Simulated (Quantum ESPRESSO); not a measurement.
# Bands by layer and vacuum level of the (111) face of bcc Li (18-atom slab), part 4 of 4

Aim: the bands that angle-resolved photoemission would see on the (111) face of bcc Li (18-atom slab), and the vacuum level.

Quantum ESPRESSO 7.5; DFT, PBEsol, plane waves, ultrasoft GBRV pseudopotentials, scalar-relativistic.

So far. Step 2 (Projected DOS and spectra): At the Fermi level the DOS is 0.50 states/eV a cell, and on the broadened curves Li 2p holds 90 % of the total there.

### 6. Bands by layer

The bands are solved at chosen points on the fixed potential, and their plane-wave coefficients give each state's share by layer.

bands.in reads:

```
&control
  calculation = 'bands'
  prefix = 'pes'
  outdir = './tmp'
  pseudo_dir = './pp'
  verbosity = 'high'
/
&system
  ibrav = 0
  nat = 18
  ntyp = 1
  ecutwfc = 40.0
  ecutrho = 200.0
  occupations = 'smearing'
  nbnd = 50
  smearing = 'fd'
  degauss = 0.00367
/
&electrons
  conv_thr = 1.1e-07
  mixing_beta = 0.3
  electron_maxstep = 120
  mixing_mode = 'local-TF'
  diago_full_acc = .true.
/
ATOMIC_SPECIES
Li 6.9400 li_pbesol_v1.4.uspp.F.UPF
CELL_PARAMETERS angstrom
 4.962899560 0.000000000 0.000000000
 2.481449780 4.297995090 0.000000000
 0.000000000 0.000000000 30.221810130
ATOMIC_POSITIONS crystal
Li 0.000000000 0.000000000 0.781535140
Li 0.333333330 0.333333330 0.741910600
Li 0.666666670 0.666666670 0.721115080
Li 0.000000000 0.000000000 0.684621260
Li 0.333333330 0.333333330 0.646651080
Li 0.666666670 0.666666670 0.618923380
Li 0.000000000 0.000000000 0.583801040
Li 0.333333330 0.333333330 0.550280620
Li 0.666666670 0.666666670 0.516760210
Li 0.000000000 0.000000000 0.483239790
Li 0.333333330 0.333333330 0.449719380
Li 0.666666670 0.666666670 0.416198960
Li 0.000000000 0.000000000 0.381076620
Li 0.333333330 0.333333330 0.353348920
Li 0.666666670 0.666666670 0.315378740
Li 0.000000000 0.000000000 0.278884920
Li 0.333333330 0.333333330 0.258089400
Li 0.666666670 0.666666670 0.218464860
K_POINTS crystal
38
 -0.33333333 0.33333333 0.00000000 1
 -0.37500000 0.31250000 0.00000000 1
 -0.41666667 0.29166667 0.00000000 1
 -0.45833333 0.27083333 0.00000000 1
 0.50000000 0.25000000 0.00000000 1
 0.45833333 0.22916667 0.00000000 1
 ! [... 30 more points ...]
 -0.37500000 0.25000000 0.00000000 1
 -0.35416667 0.29166667 0.00000000 1
```

Command:

```console
> OMP_NUM_THREADS=1 mpirun -n 4 pw.x -nk 4 -in bands.in > bands.out
```

What it wrote:

```text
[banner, memory and clock lines left out]
Program PWSCF v.7.5 starts

          URL

     Atomic positions and unit cell read from directory:
     ./tmp/pes.save/

     Message from routine setup:
     using ibrav=0 with symmetry is DISCOURAGED, use correct ibrav instead

     G-vector sticks info

     bravais-lattice index     =            0
     lattice parameter (alat)  =       9.3785  a.u.
     unit-cell volume          =    4350.2927 (a.u.)^3
     number of atoms/cell      =           18
     number of atomic types    =            1
     number of electrons       =        54.00
     number of Kohn-Sham states=           50
     kinetic-energy cutoff     =      40.0000  Ry
     charge density cutoff     =     200.0000  Ry
     Exchange-correlation= SLA  PW   PSX  PSC
                           (   1   4  10   8   0   0   0)

     celldm(1)=   9.378521  celldm(2)=   0.000000  celldm(3)=   0.000000
     celldm(4)=   0.000000  celldm(5)=   0.000000  celldm(6)=   0.000000

     crystal axes: (cart. coord. in units of alat)
               a(1) = (   1.000000   0.000000   0.000000 )
               a(2) = (   0.500000   0.866025   0.000000 )
               a(3) = (   0.000000   0.000000   6.089547 )

     reciprocal axes: (cart. coord. in units 2 pi/alat)
               b(1) = (  1.000000 -0.577351  0.000000 )
               b(2) = (  0.000000  1.154701  0.000000 )
               b(3) = (  0.000000  0.000000  0.164216 )

     PseudoPot. # 1 for Li read from file:
     ./pp/li_pbesol_v1.4.uspp.F.UPF
     Pseudo is Ultrasoft, Zval =  3.0
     Generated by new atomic code, or converted to UPF format
     Using radial grid of  751 points,  5 beta functions with:
                l(1) =   0
                l(2) =   0
                l(3) =   0
                l(4) =   1
                l(5) =   1
     Q(r) pseudized with 10 coefficients,  rinner =    1.150   1.150   1.150

     atomic species   valence    mass     pseudopotential
     Li                3.00     6.94000     Li( 1.00)

     12 Sym. Ops., with inversion, found ( 6 have fractional translation)

                                    s                        frac. trans.

      isym =  1     identity

 cryst.   s( 1) = (     1          0          0      )
                  (     0          1          0      )
                  (     0          0          1      )

 cart.    s( 1) = (  1.0000000  0.0000000  0.0000000 )
                  (  0.0000000  1.0000000  0.0000000 )
                  (  0.0000000  0.0000000  1.0000000 )

      isym =  2     180 deg rotation - cart. axis [1,0,0]

 cryst.   s( 2) = (     1          0          0      )    f =(  0.3333333 )
                  (     1         -1          0      )       (  0.3333333 )
                  (     0          0         -1      )       ( -0.0000000 )

 cart.    s( 2) = (  1.0000000  0.0000000  0.0000000 )    f =(  0.5000000 )
                  (  0.0000000 -1.0000000  0.0000000 )       (  0.2886750 )
                  (  0.0000000  0.0000000 -1.0000000 )       ( -0.0000000 )

      isym =  3     120 deg rotation - cryst. axis [0,0,1]

 cryst.   s( 3) = (    -1          1          0      )
                  (    -1          0          0      )
                  (     0          0          1      )

 cart.    s( 3) = ( -0.5000000 -0.8660258  0.0000000 )
                  (  0.8660250 -0.5000000  0.0000000 )
                  (  0.0000000  0.0000000  1.0000000 )

      isym =  4     120 deg rotation - cryst. axis [0,0,-1]

 cryst.   s( 4) = (     0         -1          0      )
                  (     1         -1          0      )
                  (     0          0          1      )

 cart.    s( 4) = ( -0.5000000  0.8660258  0.0000000 )
[...]
isym =  5     180 deg rotation - cryst. axis [0,1,0]

 cryst.   s( 5) = (     0         -1          0      )    f =(  0.3333333 )
                  (    -1          0          0      )       (  0.3333333 )
                  (     0          0         -1      )       ( -0.0000000 )

 cart.    s( 5) = ( -0.5000000 -0.8660258  0.0000000 )    f =(  0.5000000 )
                  ( -0.8660250  0.5000000  0.0000000 )       (  0.2886750 )
                  (  0.0000000  0.0000000 -1.0000000 )       ( -0.0000000 )

      isym =  6     180 deg rotation - cryst. axis [1,1,0]

 cryst.   s( 6) = (    -1          1          0      )    f =(  0.3333333 )
                  (     0          1          0      )       (  0.3333333 )
                  (     0          0         -1      )       ( -0.0000000 )

 cart.    s( 6) = ( -0.5000000  0.8660258  0.0000000 )    f =(  0.5000000 )
[...]
isym =  7     inversion

 cryst.   s( 7) = (    -1          0          0      )    f =(  0.3333333 )
[...]
cart.    s( 7) = ( -1.0000000  0.0000000  0.0000000 )    f =(  0.5000000 )
[...]
isym =  8     inv. 180 deg rotation - cart. axis [1,0,0]

 cryst.   s( 8) = (    -1          0          0      )
[...]
cart.    s( 8) = ( -1.0000000  0.0000000  0.0000000 )
[...]
isym =  9     inv. 120 deg rotation - cryst. axis [0,0,1]

 cryst.   s( 9) = (     1         -1          0      )    f =(  0.3333333 )
[...]
cart.    s( 9) = (  0.5000000  0.8660258  0.0000000 )    f =(  0.5000000 )
[...]
Dynamical RAM for           local pot:       0.00 MB

     Dynamical RAM for          nlocal pot:      45.94 MB

     Dynamical RAM for                qrad:       0.49 MB

     Dynamical RAM for          rho,v,vnew:      22.02 MB

     Dynamical RAM for           G-vectors:      13.01 MB

     Dynamical RAM for          h,s,v(r/c):       0.46 MB

     Dynamical RAM for          <psi|beta>:       0.12 MB

     Dynamical RAM for                 psi:      28.36 MB

     Dynamical RAM for                hpsi:      28.36 MB

     Dynamical RAM for                spsi:      28.36 MB

     Dynamical RAM for      wfcinit/wfcrot:      28.42 MB

     Dynamical RAM for           addusdens:      57.83 MB

     The potential is recalculated from file :
     ./tmp/pes.save/charge-density

     negative rho (up, down):  1.912E-06 0.000E+00
     Starting wfcs are   90 randomized atomic wfcs

     Band Structure Calculation
     Davidson diagonalization with overlap

     Computing kpt #:     1  of    10 on this pool

     Computing kpt #:     2  of    10 on this pool
     c_bands:  1 eigenvalues not converged

     Computing kpt #:     3  of    10 on this pool
     c_bands:  1 eigenvalues not converged

     Computing kpt #:     4  of    10 on this pool
     c_bands:  2 eigenvalues not converged

     Computing kpt #:     5  of    10 on this pool
     c_bands:  2 eigenvalues not converged

     Computing kpt #:     6  of    10 on this pool

     Computing kpt #:     7  of    10 on this pool

     Computing kpt #:     8  of    10 on this pool
     c_bands:  1 eigenvalues not converged

     Computing kpt #:     9  of    10 on this pool
     c_bands:  1 eigenvalues not converged

     Computing kpt #:    10  of    10 on this pool

     ethr =  2.04E-10,  avg # of iterations = 89.5

     End of band structure calculation

          k =-0.3333 0.5774 0.0000 ( 18552 PWs)   bands (ev):

   -47.7184 -47.7184 -46.9187 -46.9187 -46.7102 -46.7102 -46.6955 -46.6955
   -46.6813 -46.6813 -46.6808 -46.6793 -46.6753 -46.6735 -46.6574 -46.6574
   -46.5554 -46.5554  -2.0144  -2.0144  -2.0143  -1.8124  -1.8124  -1.8048
    -1.4504  -1.4504  -1.4317  -0.9531  -0.9531  -0.9173  -0.3322  -0.3322
    -0.2805   0.2193   0.2193   0.5583   0.7107   1.7942   1.7942   2.8899
     2.8899   3.2540   3.5788   3.5788   3.8330   4.3189   4.3840   4.3840
     4.7238   4.7654

          k =-0.3750 0.5774 0.0000 ( 18592 PWs)   bands (ev):

   -47.7184 -47.7184 -46.9187 -46.9187 -46.7102 -46.7102 -46.6959 -46.6951
   -46.6815 -46.6814 -46.6807 -46.6792 -46.6753 -46.6735 -46.6573 -46.6573
   -46.5554 -46.5554  -2.2540  -2.0522  -1.8836  -1.8801  -1.7235  -1.6759
    -1.6433  -1.3374  -1.3044  -1.1655  -0.8361  -0.7939  -0.5382  -0.2254
[...]
4.5326   4.9003

          k =-0.4167 0.5774 0.0000 ( 18582 PWs)   bands (ev):

[...]
4.6296   4.7725

          k =-0.4583 0.5774 0.0000 ( 18557 PWs)   bands (ev):

[...]
4.5490   4.5819

          k = 0.5000 0.0000 0.0000 ( 18547 PWs)   bands (ev):

[...]
4.3585   4.3639

          k = 0.4583 0.0000 0.0000 ( 18565 PWs)   bands (ev):

[...]
4.1705   4.3094

          k = 0.4167-0.0000 0.0000 ( 18571 PWs)   bands (ev):

[...]
3.9629   4.1353

          k = 0.3750 0.0000 0.0000 ( 18583 PWs)   bands (ev):

[...]
4.0308   4.0604

          k = 0.3333 0.0000 0.0000 ( 18623 PWs)   bands (ev):

[...]
3.8814   4.1139

          k = 0.2917-0.0000 0.0000 ( 18615 PWs)   bands (ev):

[...]
3.8240   4.0230

          k = 0.2500 0.0000 0.0000 ( 18629 PWs)   bands (ev):

[...]
k = 0.2083 0.0000 0.0000 ( 18653 PWs)   bands (ev):

[...]
k = 0.1667-0.0000 0.0000 ( 18673 PWs)   bands (ev):

[...]
k = 0.1250 0.0000 0.0000 ( 18673 PWs)   bands (ev):

[...]
k = 0.0833 0.0000 0.0000 ( 18653 PWs)   bands (ev):

[...]
k = 0.0417-0.0000 0.0000 ( 18649 PWs)   bands (ev):

[...]
k = 0.0000 0.0000 0.0000 ( 18631 PWs)   bands (ev):

[...]
k = 0.0357-0.0206 0.0000 ( 18639 PWs)   bands (ev):

[...]
k = 0.0714-0.0412 0.0000 ( 18649 PWs)   bands (ev):

[...]
k = 0.1071-0.0619 0.0000 ( 18673 PWs)   bands (ev):

[...]
k = 0.1429-0.0825 0.0000 ( 18671 PWs)   bands (ev):

[...]
k = 0.1786-0.1031 0.0000 ( 18642 PWs)   bands (ev):

[...]
k = 0.2143-0.1237 0.0000 ( 18640 PWs)   bands (ev):

[...]
k = 0.3571-0.2062 0.0000 ( 18574 PWs)   bands (ev):

[...]
k = 0.3929-0.2268 0.0000 ( 18580 PWs)   bands (ev):

[...]
k = 0.4286-0.2474 0.0000 ( 18552 PWs)   bands (ev):

[...]
k = 0.4643-0.2681 0.0000 ( 18558 PWs)   bands (ev):

[...]
k = 0.5000-0.2887 0.0000 ( 18530 PWs)   bands (ev):

[...]
k =-0.4792 0.3248 0.0000 ( 18554 PWs)   bands (ev):

[...]
k =-0.4583 0.3608 0.0000 ( 18536 PWs)   bands (ev):

[...]
k =-0.4375 0.3969 0.0000 ( 18518 PWs)   bands (ev):

[...]
4.0074   4.2071

          k =-0.4167 0.4330 0.0000 ( 18528 PWs)   bands (ev):

[...]
4.1687   4.2518

          k =-0.3958 0.4691 0.0000 ( 18552 PWs)   bands (ev):

[...]
4.3027   4.3537

          k =-0.3750 0.5052 0.0000 ( 18560 PWs)   bands (ev):

[...]
4.3622   4.4759

          k =-0.3542 0.5413 0.0000 ( 18592 PWs)   bands (ev):

[...]
-46.6815 -46.6814 -46.6807 -46.6792 -46.6753 -46.6735 -46.6573 -46.6573
   -46.5554 -46.5554  -2.1298  -2.1290  -1.9294  -1.9235  -1.7593  -1.6011
    -1.5564  -1.5207  -1.2083  -1.0501  -1.0475  -0.6977  -0.4269  -0.4211
    -0.0793   0.1232   0.2439   0.6304   0.7138   1.7774   1.8182   2.8639
     2.9155   3.2864   3.4784   3.5857   3.9687   4.1930   4.2284   4.5732
     4.5897   4.6912

     XML data file, pseudopotentials, collected wavefunctions

                                        0.00s GPU  (    1171 calls)
```

Elapsed: 4.6 min, on 4 MPI ranks of Intel Xeon Platinum 8488C (Sapphire Rapids), shared host.

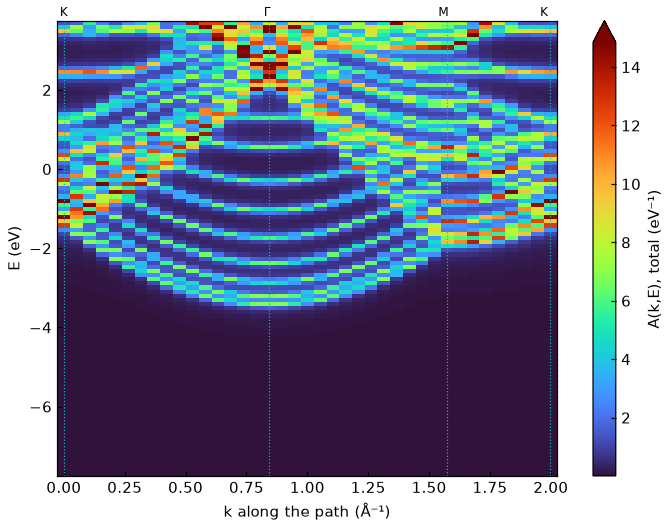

A(k,E), total over k along the path and E. Zero: Fermi level.

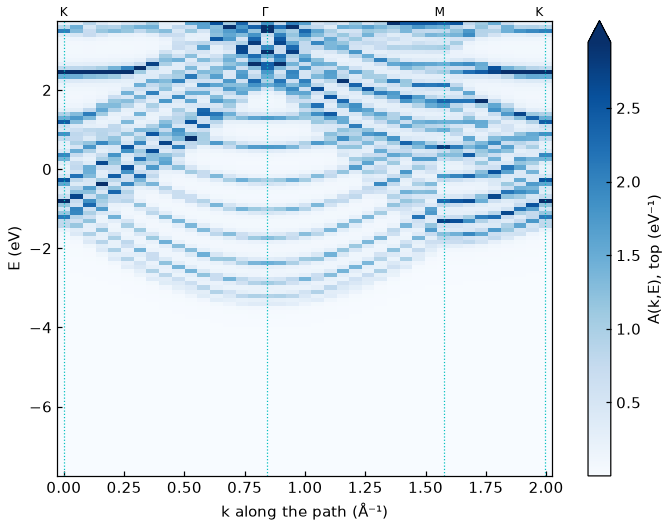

A(k,E), top over k along the path and E. Zero: Fermi level.

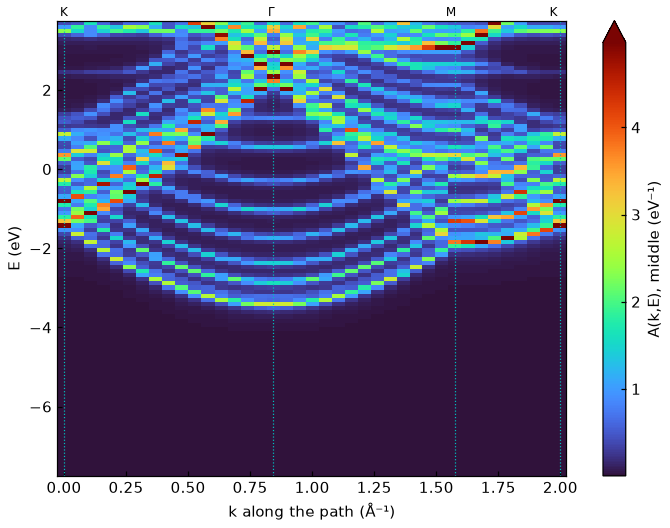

A(k,E), middle over k along the path and E. Zero: Fermi level.

Peaks of A(k,E) at the labelled points: for each region the eleven nearest the zero at most, each over 6 % of that point's highest, and the highest may be left out; weight and spread sum the levels within three half widths or 0.3 eV, so near peaks share levels. Peaks of the spectral function, the first 40 of 95 rows:

```
point  weight on  E (eV)  A (1/eV)  weight near the peak  rms spread of levels (eV)
    K      total   -1.38     20.26                     6                      0.102
    K      total   -1.18     20.53                     6                      0.102
    K      total   -0.82     19.14                     3                      0.009
    K      total   -0.32     17.63                     3                      0.017
    K      total     0.3      16.3                     3                      0.024
    K      total    0.84     12.82                     2                          0
    K      total    1.18     7.212                     2                      0.076
    K      total    1.34     7.239                     2                      0.076
    K      total    2.42     12.77                     2                          0
    K      total    3.52      12.9                     2                          0
    K        top   -1.38     1.274                 0.624                      0.091
    K        top   -1.18     3.045                 0.624                      0.091
    K        top   -0.82     3.969                 0.627                      0.009
    K        top   -0.32     3.595                 0.608                      0.017
    K        top     0.3     2.756                 0.493                      0.023
    K        top    0.84     2.274                  0.35                          0
    K        top    1.18     2.367                 0.636                      0.076
    K        top    1.34     2.138                 0.636                      0.076
    K        top    2.42      5.63                 0.886                          0
    K        top    3.52     2.687                 0.417                          0
    K     middle   -1.38     8.014                 1.492                      0.076
    K     middle   -1.18      2.14                 1.492                      0.076
    K     middle   -0.82     6.237                 0.994                      0.009
    K     middle   -0.32     3.886                 0.643                      0.016
    K     middle     0.3     4.304                 0.828                      0.025
    K     middle    0.84     3.443                 0.544                          0
    K     middle    1.18     0.491                 0.142                      0.074
    K     middle    1.34     0.657                 0.142                      0.074
    K     middle    3.52     3.071                 0.474                          0
    Γ      total   -2.36     6.528                     1                          0
    Γ      total   -1.72     6.487                     1                          0
    Γ      total   -1.04      6.48                     1                          0
    Γ      total   -0.32     6.262                     1                          0
    Γ      total    0.56     6.483                     1                          0
    Γ      total     1.3     6.346                     1                          0
    Γ      total    2.12     8.262                     5                      0.091
    Γ      total     2.3     18.68                     7                      0.124
    Γ      total    2.34     19.26                    10                      0.164
    Γ      total     2.5     18.05                     9                      0.134
    Γ      total    2.62     20.62                     7                      0.108
```

States with weight above 0.08 nearest the zero at K of the zone, within the window kept, -3.4 to 3.8 eV (levels that the program groups as degenerate share a row):

```
E (eV)  weight, total  weight, top  weight, middle
 -1.18           2.00         0.32            0.18
 -1.18           1.00         0.14            0.07
 -0.82           2.00         0.43            0.66
 -0.80           1.00         0.19            0.33
 -0.32           2.00         0.42            0.47
 -0.29           1.00         0.19            0.17
  0.30           2.00         0.35            0.49
  0.35           1.00         0.14            0.33
  0.85           2.00         0.35            0.54
  1.19           1.00         0.34            0.05
```

States with weight above 0.08 nearest the zero at Γ of the zone, within the window kept, -3.4 to 3.8 eV (levels that the program groups as degenerate share a row):

```
E (eV)  weight, total  weight, top  weight, middle
 -2.36           1.00         0.23            0.22
 -1.72           1.00         0.21            0.20
 -1.04           1.00         0.22            0.23
 -0.31           1.00         0.23            0.17
  0.56           1.00         0.27            0.21
  1.31           1.00         0.29            0.14
  2.11           1.00         0.25            0.17
  2.28           2.00         0.14            0.77
  2.36           2.00         0.12            0.82
  2.49           2.00         0.34            0.15
```

States with weight above 0.08 nearest the zero at M of the zone, within the window kept, -3.4 to 3.8 eV (levels that the program groups as degenerate share a row):

```
E (eV)  weight, total  weight, top  weight, middle
 -1.31           1.00         0.20            0.33
 -0.82           1.00         0.23            0.25
 -0.81           1.00         0.19            0.18
 -0.20           2.00         0.35            0.50
  0.31           1.00         0.20            0.25
  0.32           1.00         0.06            0.41
  0.56           1.00         0.17            0.07
  0.57           1.00         0.26            0.16
  1.00           1.00         0.23            0.34
  1.17           1.00         0.23            0.18
```

### 7. Summary of results

* work function: 2.90 eV
* states held at the top: 2.42 eV at K (44 % on each face)

What this shows: The Fermi level of the (111) face of bcc Li (18-atom slab) lies 2.90 eV below the vacuum. 1 level of weight over 0.3 between −3.0 and 3.0 eV at the labelled points keeps to the outer layers (over 36 % in the top region, under 6 % in the middle), as surface states do; it lies at 2.42 eV (K), an empty state that only inverse or two-photon photoemission would see.

[Logs are printed without paths, hosts, clocks, repeated set-up lines and the standing remarks that a program may print on its own settings, such as how far it seeks lower states.]

[Hosts, paths, dates, database ids (printed as entryN), source tags and the programs' standing remarks are cut or masked in the printed files.]

[Maps of the electrostatic potential energy from the unnamed code leave out the sawtooth potential of an applied field or a dipole correction, so their vacuum need not be flat; work functions include it.]
